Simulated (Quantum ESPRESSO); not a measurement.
# E(M) of Li2CuO2

Aim: the energy of Li2CuO2 as a function of the total spin moment of its primitive cell.

Program: Quantum ESPRESSO 7.5. Level of theory: PBEsol; plane waves with GBRV 1.5 PBEsol potentials, no spin-orbit coupling. Results are calculated unless marked as measured.

## (1) The structure

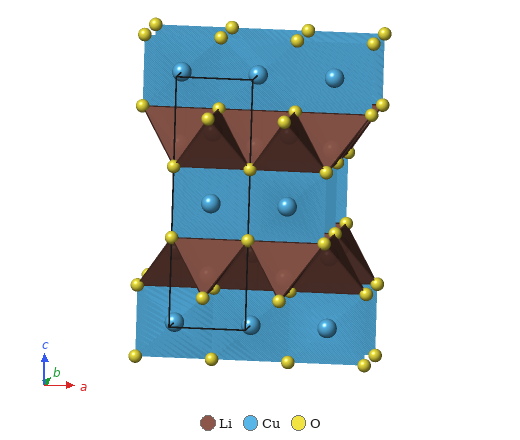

The cell as given, slightly off an axis (lithium brown, copper blue, oxygen yellow). 2×2×1 cells are drawn. This picture shows the conventional cell, with its axes. Some periodic images of atoms are drawn too.

As a file:

```cif
data_structure
_symmetry_space_group_name_H-M 'P 1'
_symmetry_Int_Tables_number 1
_cell_length_a 5.2314
_cell_length_b 5.2314
_cell_length_c 5.2314
_cell_angle_alpha 148.270
_cell_angle_beta 139.113
_cell_angle_gamma 52.660
_cell_volume 49.01
loop_
_atom_site_label
_atom_site_type_symbol
_atom_site_fract_x
_atom_site_fract_y
_atom_site_fract_z
_atom_site_occupancy
Li1 Li 0.78690 0.28690 0.50000 1
Li2 Li 0.21310 0.71310 0.50000 1
Cu3 Cu 0.50000 0.00000 0.50000 1
O4 O 0.35770 0.35770 0.00000 1
O5 O 0.64230 0.64230 0.00000 1
```

The cell comes from the Crystallography Open Database.

## (2) The free run

Contents of pw.in:

```
&CONTROL
  calculation = 'scf'
  prefix = 'pwscf'
  outdir = './tmp'
  pseudo_dir = './pseudo'
  disk_io = 'nowf'
/
&SYSTEM
  ibrav = 0
  celldm(1) = 8
  nat = 5
  ntyp = 3
  ecutwfc = 40
  ecutrho = 280
  nbnd = 28
  occupations = 'smearing'
  smearing = 'fd'
  degauss = 0.00734986
  nspin = 2
  starting_magnetization(1) = 0
  starting_magnetization(2) = 0.0526
  starting_magnetization(3) = 0
/
&ELECTRONS
  conv_thr = 1d-08
  electron_maxstep = 150
  mixing_beta = 0.3
/
ATOMIC_SPECIES
Li      6.9400 li_pbesol_v1.4.uspp.F.UPF
Cu     63.5460 cu_pbesol_v1.2.uspp.F.UPF
O      15.9990 o_pbesol_v1.2.uspp.F.UPF
CELL_PARAMETERS alat
  -0.3378145285111    0.4316217144163    1.1075448600666
   0.3378145285111   -0.4316217144163    1.1075448600666
   0.3378145285111    0.4316217144163   -1.1075448600666
ATOMIC_POSITIONS crystal
Li      0.7869000000    0.2869000000    0.5000000000
Li      0.2131000000    0.7131000000    0.5000000000
Cu      0.5000000000    0.0000000000    0.5000000000
O       0.3577000000    0.3577000000    0.0000000000
O       0.6423000000    0.6423000000    0.0000000000
K_POINTS automatic
10 10 10 0 0 0
```

Started as:

```bash
$ OMP_NUM_THREADS=1 mpirun -n 2 pw.x -nk 2 -in pw.in > pw.out
```

The log of the run:

```text
Program PWSCF v.7.5 starts

     Message from routine setup:
     using ibrav=0 with symmetry is DISCOURAGED, use correct ibrav instead

     K-points division:     npool     =       2
     Subspace diagonalization in iterative solution of the eigenvalue problem:

     G-vector sticks info
     --------------------
     sticks:   dense  smooth     PW     G-vecs:    dense   smooth      PW
     Sum        1741     983    377                26175    11265    2693

     Using Slab Decomposition

     bravais-lattice index     =            0
     lattice parameter (alat)  =       8.0000  a.u.
     unit-cell volume          =     330.7295 (a.u.)^3
     number of atoms/cell      =            5
     number of atomic types    =            3
     number of electrons       =        37.00
     number of Kohn-Sham states=           28
     kinetic-energy cutoff     =      40.0000  Ry
     charge density cutoff     =     280.0000  Ry
     scf convergence threshold =      1.0E-08
     mixing beta               =       0.3000
     number of iterations used =            8  plain     mixing
     Exchange-correlation= SLA  PW   PSX  PSC
                           (   1   4  10   8   0   0   0)

     celldm(1)=   8.000000  celldm(2)=   0.000000  celldm(3)=   0.000000
     celldm(4)=   0.000000  celldm(5)=   0.000000  celldm(6)=   0.000000

     crystal axes: (cart. coord. in units of alat)
               a(1) = (  -0.337815   0.431622   1.107545 )
               a(2) = (   0.337815  -0.431622   1.107545 )
               a(3) = (   0.337815   0.431622  -1.107545 )

     reciprocal axes: (cart. coord. in units 2 pi/alat)
               b(1) = ( -0.000000  1.158422  0.451449 )
               b(2) = (  1.480102 -0.000000  0.451449 )
               b(3) = (  1.480102  1.158422  0.000000 )

     PseudoPot. # 1 for Li read from file:
     li_pbesol_v1.4.uspp.F.UPF
     Pseudo is Ultrasoft, Zval =  3.0
     Generated by new atomic code, or converted to UPF format
     Using radial grid of  751 points,  5 beta functions with:
                l(1) =   0
                l(2) =   0
                l(3) =   0
                l(4) =   1
                l(5) =   1
     Q(r) pseudized with 10 coefficients,  rinner =    1.150   1.150   1.150

     PseudoPot. # 2 for Cu read from file:
     cu_pbesol_v1.2.uspp.F.UPF
     Pseudo is Ultrasoft + core correction, Zval = 19.0
     Generated by new atomic code, or converted to UPF format
     Using radial grid of  867 points,  6 beta functions with:
                l(1) =   0
                l(2) =   0
                l(3) =   1
                l(4) =   1
                l(5) =   2
                l(6) =   2
     Q(r) pseudized with  8 coefficients,  rinner =    1.150   1.150   1.150
                                                       1.150   1.150

     PseudoPot. # 3 for O  read from file:
     o_pbesol_v1.2.uspp.F.UPF
     Pseudo is Ultrasoft + core correction, Zval =  6.0
     Generated by new atomic code, or converted to UPF format
     Using radial grid of  737 points,  5 beta functions with:
                l(1) =   0
                l(2) =   0
                l(3) =   1
                l(4) =   1
                l(5) =   2
     Q(r) pseudized with  8 coefficients,  rinner =    0.900   0.900   0.900
                                                       0.900   0.900

     atomic species   valence    mass     pseudopotential
     Li                3.00     6.94000     Li( 1.00)
     Cu               19.00    63.54600     Cu( 1.00)
     O                 6.00    15.99900     O ( 1.00)

     Starting magnetic structure
     atomic species   magnetization
     Li              0.000
     Cu              0.053
     O               0.000

      8 Sym. Ops., with inversion, found

   Cartesian axes

     site n.     atom                  positions (alat units)
         1        Li     tau(   1) = (  -0.0000000   0.4316217   0.6355092  )
         2        Li     tau(   2) = (   0.3378145   0.0000000   0.4720356  )
         3        Cu     tau(   3) = (   0.0000000   0.4316217   0.0000000  )
         4        O      tau(   4) = (   0.0000000  -0.0000000   0.7923376  )
         5        O      tau(   5) = (  -0.0000000  -0.0000000   1.4227521  )

     number of k points=   171  Fermi-Dirac smearing, width (Ry)=  0.0073

     Number of k-points >= 100: set verbosity='high' to print them.

     Dense  grid:    26175 G-vectors     FFT dimensions: (  54,  54,  54)

     Smooth grid:    11265 G-vectors     FFT dimensions: (  40,  40,  40)

     Check: negative core charge=   -0.000003
     Generating pointlists ...
     new r_m :   0.1894 (alat units)  1.5155 (a.u.) for type    1
     new r_m :   0.1906 (alat units)  1.5247 (a.u.) for type    2
     new r_m :   0.1894 (alat units)  1.5155 (a.u.) for type    3

     Initial potential from superposition of free atoms

     starting charge      35.0984, renormalised to      37.0000
     Starting wfcs are   31 randomized atomic wfcs

     Self-consistent Calculation

     iteration #  1     ecut=    40.00 Ry     beta= 0.30
     Davidson diagonalization with overlap
     ethr =  1.00E-02,  avg # of iterations =  4.1

     total energy              =    -486.29598087 Ry
     estimated scf accuracy    <      26.25317541 Ry

     total magnetization       =     1.30 Bohr mag/cell
     absolute magnetization    =     1.37 Bohr mag/cell

     iteration #  2     ecut=    40.00 Ry     beta= 0.30
     Davidson diagonalization with overlap
     ethr =  1.00E-02,  avg # of iterations =  3.0

     total energy              =    -496.98623621 Ry
     estimated scf accuracy    <      13.02600917 Ry

     total magnetization       =     0.06 Bohr mag/cell
     absolute magnetization    =     0.07 Bohr mag/cell

     iteration #  3     ecut=    40.00 Ry     beta= 0.30
     Davidson diagonalization with overlap
     ethr =  1.00E-02,  avg # of iterations =  2.0

     total energy              =    -497.02097734 Ry
     estimated scf accuracy    <       3.27963529 Ry

     total magnetization       =     0.10 Bohr mag/cell
     absolute magnetization    =     0.11 Bohr mag/cell

     [... further iterations left out ...]

     iteration # 18     ecut=    40.00 Ry     beta= 0.30
     Davidson diagonalization with overlap
     ethr =  1.88E-08,  avg # of iterations =  2.0

     total energy              =    -496.92553353 Ry
     estimated scf accuracy    <       0.00001005 Ry

     total magnetization       =     0.88 Bohr mag/cell
     absolute magnetization    =     0.98 Bohr mag/cell

     iteration # 19     ecut=    40.00 Ry     beta= 0.30
     Davidson diagonalization with overlap
     ethr =  1.88E-08,  avg # of iterations =  2.0

     total energy              =    -496.92553494 Ry
     estimated scf accuracy    <       0.00000007 Ry

     total magnetization       =     0.87 Bohr mag/cell
     absolute magnetization    =     0.98 Bohr mag/cell

     iteration # 20     ecut=    40.00 Ry     beta= 0.30
     Davidson diagonalization with overlap
     ethr =  1.98E-10,  avg # of iterations =  3.5

     total energy              =    -496.92553506 Ry
     estimated scf accuracy    <       0.00000004 Ry

     total magnetization       =     0.87 Bohr mag/cell
     absolute magnetization    =     0.97 Bohr mag/cell

     iteration # 21     ecut=    40.00 Ry     beta= 0.30
     Davidson diagonalization with overlap
     ethr =  1.04E-10,  avg # of iterations =  2.0

     Magnetic moment per site  (integrated on atomic sphere of radius R)
     atom   1 (R=0.189)  charge=  2.1721  magn=  0.0045
     atom   2 (R=0.189)  charge=  2.1721  magn=  0.0045
     atom   3 (R=0.191)  charge= 16.4296  magn=  0.5160
     atom   4 (R=0.189)  charge=  5.3366  magn=  0.1686
     atom   5 (R=0.189)  charge=  5.3366  magn=  0.1686

     End of self-consistent calculation

     Number of k-points >= 100: set verbosity='high' to print the bands.

     the Fermi energy is     6.9155 ev

!    total energy              =    -496.92553508 Ry
     estimated scf accuracy    <          4.7E-09 Ry
     smearing contrib. (-TS)   =      -0.00223237 Ry
     internal energy E=F+TS    =    -496.92330271 Ry

     The total energy is F=E-TS. E is the sum of the following terms:
     one-electron contribution =    -426.73575737 Ry
     hartree contribution      =     225.81542838 Ry
     xc contribution           =     -59.56230468 Ry
     ewald contribution        =    -236.44066904 Ry

     total magnetization       =     0.87 Bohr mag/cell
     absolute magnetization    =     0.98 Bohr mag/cell

     convergence has been achieved in  21 iterations

=------------------------------------------------------------------------------=
   JOB DONE.
=------------------------------------------------------------------------------=
```

Run time: 6.8 min. Hardware: 2 MPI ranks of Arm Neoverse V1, shared host; peak memory 0.47 GiB.

Spin moment in the atom's sphere by atom:

| atom | spin moment in the atom's sphere (μB) |
| --- | --- |
| Li1 | 0.004 |
| Li2 | 0.004 |
| Cu3 | 0.516 |
| O4 | 0.169 |
| O5 | 0.169 |

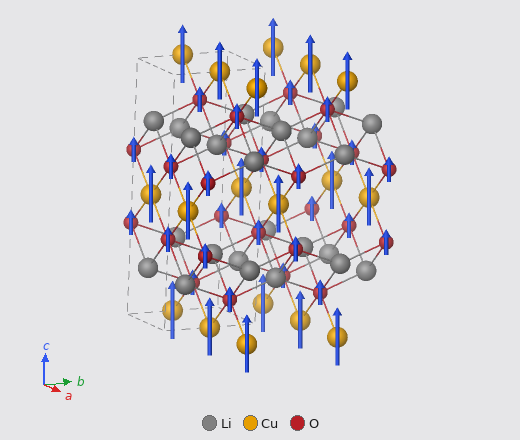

Spin moment in the atom's sphere as arrows, the longest 0.516 μB. Up and down stand for the sign. Arrows give size and sign along the axis of quantisation, drawn up and down the page. Each arrow also spans its atom, so small moments look longer than they are. 2×2×1 conventional cells are drawn. Some periodic images of atoms are drawn too.

Numbers from this step:

```yaml
smearing_term_ts: 0.03037 eV
magnetization: 0.874 μB
absolute_magnetization: 0.975 μB
final_state: ferromagnetic
```

## (3) Moment fixed at 0 μB

The two spin channels are filled to separate Fermi energies, so that the total moment meets the target. Half of the up one less the down one is the slope dE/dM.

Edit pw.in of step 2 so:

```diff
@@ -20,4 +20,5 @@
   starting_magnetization(1) = 0
-  starting_magnetization(2) = 0.0526
+  starting_magnetization(2) = 0.0026
   starting_magnetization(3) = 0
+  tot_magnetization = 0
 /
```

The log of the run:

```text
     [... lines left out ...]
Program PWSCF v.7.5 starts
     [... lines left out ...]
     number of atoms/cell      =            5
     [... lines left out ...]
     number of electrons       =        37.00 (up:  18.50, down:  18.50)
     number of Kohn-Sham states=           28
     kinetic-energy cutoff     =      40.0000  Ry
     charge density cutoff     =     280.0000  Ry
     scf convergence threshold =      1.0E-08
     [... lines left out ...]
      8 Sym. Ops., with inversion, found
     [... lines left out ...]
     number of k points=   171  Fermi-Dirac smearing, width (Ry)=  0.0073
     [... lines left out ...]
     iteration # 17     ecut=    40.00 Ry     beta= 0.30
     [... lines left out ...]
     Magnetic moment per site  (integrated on atomic sphere of radius R)
     atom   1 (R=0.189)  charge=  2.1725  magn=  0.0000
     atom   2 (R=0.189)  charge=  2.1725  magn=  0.0000
     atom   3 (R=0.191)  charge= 16.4409  magn=  0.0000
     atom   4 (R=0.189)  charge=  5.3309  magn= -0.0000
     atom   5 (R=0.189)  charge=  5.3309  magn= -0.0000
     [... lines left out ...]
     the spin up/dw Fermi energies are     6.9450    6.9450 ev
!    total energy              =    -496.92251868 Ry
     estimated scf accuracy    <          2.2E-10 Ry
     smearing contrib. (-TS)   =      -0.00666789 Ry
     [... lines left out ...]
     total magnetization       =     0.00 Bohr mag/cell
     absolute magnetization    =     0.00 Bohr mag/cell
     convergence has been achieved in  17 iterations
```

Run time: 5.4 min. Hardware: 2 MPI ranks; peak memory 0.49 GiB; 11 min of CPU time.

Read from the output:

- magnetization: 0 μB
- absolute magnetization: 0 μB
- half the difference of the two Fermi energies: 0 meV
- largest moment: 0 μB

## (4) Moment fixed at 0.246 μB

Edit pw.in of step 3 so:

```diff
@@ -20,5 +20,5 @@
   starting_magnetization(1) = 0
-  starting_magnetization(2) = 0.0026
+  starting_magnetization(2) = 0.0129
   starting_magnetization(3) = 0
-  tot_magnetization = 0
+  tot_magnetization = 0.246
 /
```

The log of the run:

```text
     [... lines left out ...]
Program PWSCF v.7.5 starts
     [... lines left out ...]
     number of atoms/cell      =            5
     [... lines left out ...]
     number of electrons       =        37.00 (up:  18.62, down:  18.38)
     number of Kohn-Sham states=           28
     kinetic-energy cutoff     =      40.0000  Ry
     charge density cutoff     =     280.0000  Ry
     scf convergence threshold =      1.0E-08
     [... lines left out ...]
      8 Sym. Ops., with inversion, found
     [... lines left out ...]
     number of k points=   171  Fermi-Dirac smearing, width (Ry)=  0.0073
     [... lines left out ...]
     iteration # 16     ecut=    40.00 Ry     beta= 0.30
     [... lines left out ...]
     Magnetic moment per site  (integrated on atomic sphere of radius R)
     atom   1 (R=0.189)  charge=  2.1725  magn=  0.0012
     atom   2 (R=0.189)  charge=  2.1725  magn=  0.0012
     atom   3 (R=0.191)  charge= 16.4399  magn=  0.1512
     atom   4 (R=0.189)  charge=  5.3313  magn=  0.0449
     atom   5 (R=0.189)  charge=  5.3313  magn=  0.0449
     [... lines left out ...]
     the spin up/dw Fermi energies are     6.9010    6.9836 ev
!    total energy              =    -496.92290089 Ry
     estimated scf accuracy    <          1.3E-09 Ry
     smearing contrib. (-TS)   =      -0.00637619 Ry
     [... lines left out ...]
     total magnetization       =     0.25 Bohr mag/cell
     absolute magnetization    =     0.28 Bohr mag/cell
     convergence has been achieved in  16 iterations
```

Elapsed: 5.2 min, on 2 MPI ranks; peak memory 0.42 GiB.

Spin moment in the atom's sphere by atom:

| atom | spin moment in the atom's sphere (μB) |
| --- | --- |
| Li1 | 0.001 |
| Li2 | 0.001 |
| Cu3 | 0.151 |
| O4 | 0.045 |
| O5 | 0.045 |

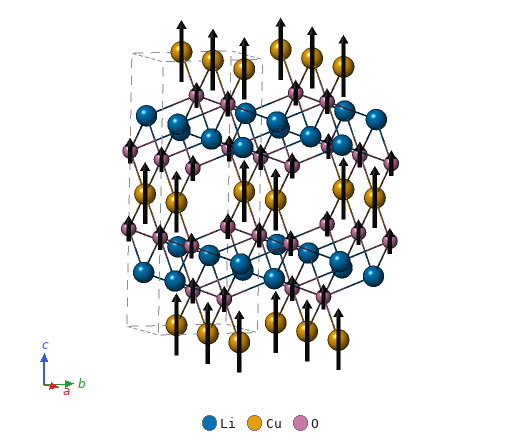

Spin moment in the atom's sphere as arrows, the longest 0.151 μB. Up and down stand for the sign. Arrows give size and sign along the axis of quantisation, drawn up and down the page. Each arrow also spans its atom, so small moments look longer than they are. 2×2×1 conventional cells are drawn. Some periodic images of atoms are drawn too.

Read from the output:

```yaml
magnetization: 0.246 μB
absolute_magnetization: 0.275 μB
half_the_difference_of_the_two_fermi_energies: -41.3 meV
```

## (5) Moment fixed at 0.491 μB

Edit pw.in of step 4 so:

```diff
@@ -20,5 +20,5 @@
   starting_magnetization(1) = 0
-  starting_magnetization(2) = 0.0129
+  starting_magnetization(2) = 0.0258
   starting_magnetization(3) = 0
-  tot_magnetization = 0.246
+  tot_magnetization = 0.491
 /
```

The log of the run:

```text
     [... lines left out ...]
Program PWSCF v.7.5 starts
     [... lines left out ...]
     number of atoms/cell      =            5
     [... lines left out ...]
     number of electrons       =        37.00 (up:  18.75, down:  18.25)
     number of Kohn-Sham states=           28
     kinetic-energy cutoff     =      40.0000  Ry
     charge density cutoff     =     280.0000  Ry
     scf convergence threshold =      1.0E-08
     [... lines left out ...]
      8 Sym. Ops., with inversion, found
     [... lines left out ...]
     number of k points=   171  Fermi-Dirac smearing, width (Ry)=  0.0073
     [... lines left out ...]
     iteration # 16     ecut=    40.00 Ry     beta= 0.30
     [... lines left out ...]
     Magnetic moment per site  (integrated on atomic sphere of radius R)
     atom   1 (R=0.189)  charge=  2.1724  magn=  0.0025
     atom   2 (R=0.189)  charge=  2.1724  magn=  0.0025
     atom   3 (R=0.191)  charge= 16.4373  magn=  0.2985
     atom   4 (R=0.189)  charge=  5.3327  magn=  0.0910
     atom   5 (R=0.189)  charge=  5.3327  magn=  0.0910
     [... lines left out ...]
     the spin up/dw Fermi energies are     6.8645    7.0031 ev
!    total energy              =    -496.92392853 Ry
     estimated scf accuracy    <          1.9E-09 Ry
     smearing contrib. (-TS)   =      -0.00545790 Ry
     [... lines left out ...]
     total magnetization       =     0.49 Bohr mag/cell
     absolute magnetization    =     0.55 Bohr mag/cell
     convergence has been achieved in  16 iterations
```

Elapsed: 5.2 min, on 2 MPI ranks; peak memory 0.44 GiB.

This step gave:

```yaml
magnetization: 0.491 μB
absolute_magnetization: 0.549 μB
half_the_difference_of_the_two_fermi_energies: -69.3 meV
largest_moment: 0.2985 μB
```

## (6) All moments

The runs not shown differ in the target, the start and the number of states alone. The point at 0.87 μB is the free run, entered with slope zero.

Energy over the lowest against total spin moment:

| total spin moment (μB a cell) | energy over the lowest (meV a cell) |
| --- | --- |
| 0.000 | 41.0 |
| 0.246 | 35.8 |
| 0.491 | 21.9 |
| 0.737 | 4.83 |
| 0.874 | 0 |
| 0.983 | 7.69 |
| 1.228 | 397 |
| 1.474 | 875 |

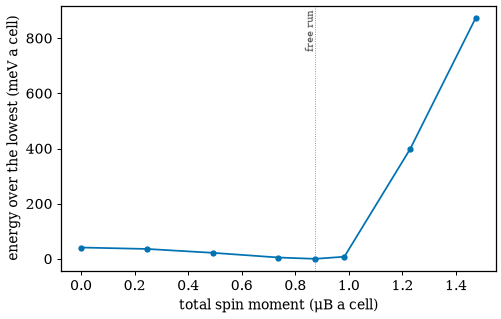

Energy over the lowest against total spin moment.

dE/dM against total spin moment:

| total spin moment (μB a cell) | dE/dM (meV/μB) |
| --- | --- |
| 0.000 | -0.00489 |
| 0.246 | -41.3 |
| 0.491 | -69.3 |
| 0.737 | -58.4 |
| 0.874 | 0 |
| 0.983 | 208 |
| 1.228 | 1862 |
| 1.474 | 2006 |

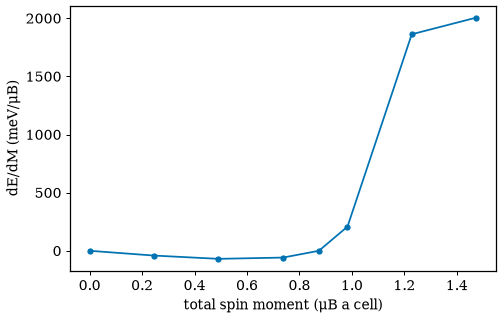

dE/dM against total spin moment.

The largest site moment by total spin moment:

| total spin moment (μB a cell) | largest site moment (μB) |
| --- | --- |
| 0.000 | 3.8e-6 |
| 0.246 | 0.151 |
| 0.491 | 0.299 |
| 0.737 | 0.441 |
| 0.874 | 0.516 |
| 0.983 | 0.574 |
| 1.228 | 0.647 |
| 1.474 | 0.706 |

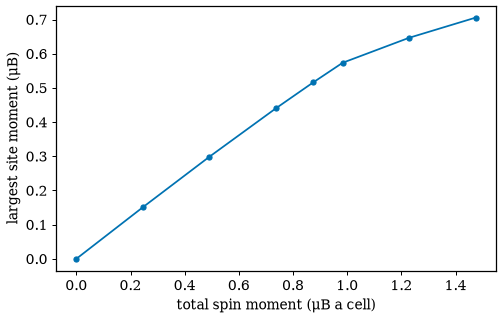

Largest site moment, plotted against total spin moment.

## (7) Summary of results

```
moment of the free run                              : 0.87 μB a cell
energy at zero total moment                         : 41.0 meV a cell over the lowest
ΔE/ΔM² from the lowest point to 1.23 and to 0.49 μB : 3168 and 149 meV/μB²
```

What this shows: At zero total moment the site moments vanish, so the 41 meV a cell is the energy of forming them. The points show one minimum alone. The cell holds one seeded atom, so opposed orders, which may lie lower, cannot form in it. Energies are free energies at an electronic temperature of 1160 K, which lowers moments and differences where the moments are itinerant. No Hubbard term acts here. In such compounds local and semilocal functionals without one often delocalise the d electrons, and can shrink or lose moments and miss the size, sign and order of the couplings. The smearing term is large for its width, so states at the Fermi level are partly filled: at this level the cell is a metal or has a gap of a few widths at most. By charge balance Cu is d9; such ions mostly distort their surroundings (Jahn–Teller), and their compounds are mostly insulators, which a run without U in an unrelaxed cell can miss.

[Logs and program files are shortened in this print: banners, set-up blocks, solver, clock and traceback lines can be left out without a mark of their own.]

[Logs are printed without paths, hosts, clocks, repeated set-up lines and the standing remarks that a program may print on its own settings, such as how far it seeks lower states.]

[Hosts, paths, dates, database ids (printed as entryN), source tags and the programs' standing remarks are cut or masked in the printed files.]

[Where a cell is said to come from a database of computed structures, the database is the Materials Project.]
